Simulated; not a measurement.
# Y on the Ge site in Ge₃N₄: how the atoms around it move

Y on the Ge site in Ge₃N₄, a crystal with space group P6₃/m: neutral, in a supercell of 56 atoms whose total spin moment was set to 1 μB. The atoms were relaxed with PBEsol.

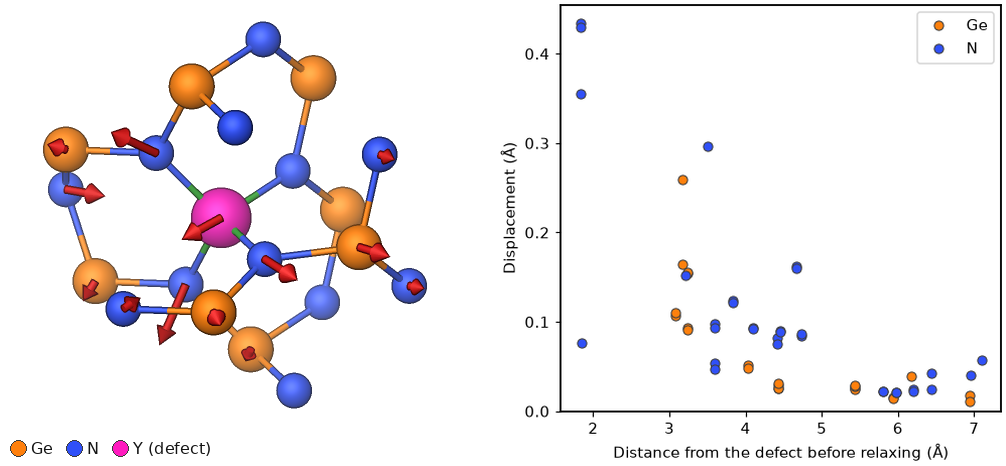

Left: the surroundings of the defect before relaxing, with arrows 3 times as long as the displacements. Right: how far each other atom moves.

The nearest neighbours of the Y atom are four N. Their distance from it grows from 1.84 to 2.14 Å on average. They don't all do so alike: afterwards they lie between 2.11 and 2.18 Å away. Y itself leaves the site's centre by 0.31 Å. The largest displacement of another atom is 0.43 Å; beyond 4.0 Å, half the shortest distance between a defect and its periodic image, no atom moves by more than 0.17 Å.

Measured cost: 4.7 min on 4 threads of Arm Neoverse V1, shared host (relaxation of atoms, PBEsol, spin-polarised, YGe23N32, 56 atoms, k-mesh 1×1×1, cutoff 420 eV).
